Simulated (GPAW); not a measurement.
# TaS₂: near-edge structure at the S K edge

TaS₂ (space group R3̄m, No. 166); a = 3.320 Å and c = 18.290 Å. Nearest to the absorbing atom are three Ta at 2.45 Å. The S K edge was computed with LDA in GPAW, from dipole transitions into the empty bands. One of the 12 atoms of the repeated cell carries a core hole, and the excited electron sits in the lowest empty state. Each line is drawn as a Gaussian of 0.9 eV full width that widens to 3.5 eV at 25 eV.

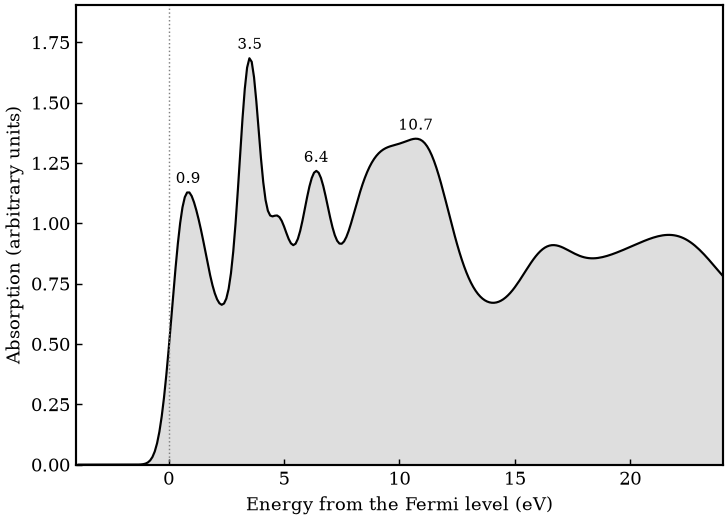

The curve maps the empty p states around the S atom, as the electron comes from a 1s level. The curve peaks 3.5 eV above the Fermi level; further maxima stand at 0.9 eV, 6.4 eV, 10.7 eV, 16.7 eV and 21.7 eV (67 %, 72 %, 80 %, 54 % and 56 % of its height). It climbs through half its greatest height at 0.3 eV. With holes 6.6 Å apart the shape may not be converged with the size of the cell. This is not the usual form of TaS₂, which has the space group P6₃/mmc.

What the underlying runs cost (GPAW, LDA, TaS2, cutoff 430 eV), all on 4 MPI ranks of Arm Neoverse V2, shared host:

| run | atoms | k-mesh | spectrum's k-mesh | empty bands | core hole | wall time |
| --- | --- | --- | --- | --- | --- | --- |
| SCF | 3 | 9×9×9 | – | – | – | 39 s |
| core-level spectrum | 12 | 5×5×5 | 6×6×6 | 161 | XCH | 11 min |
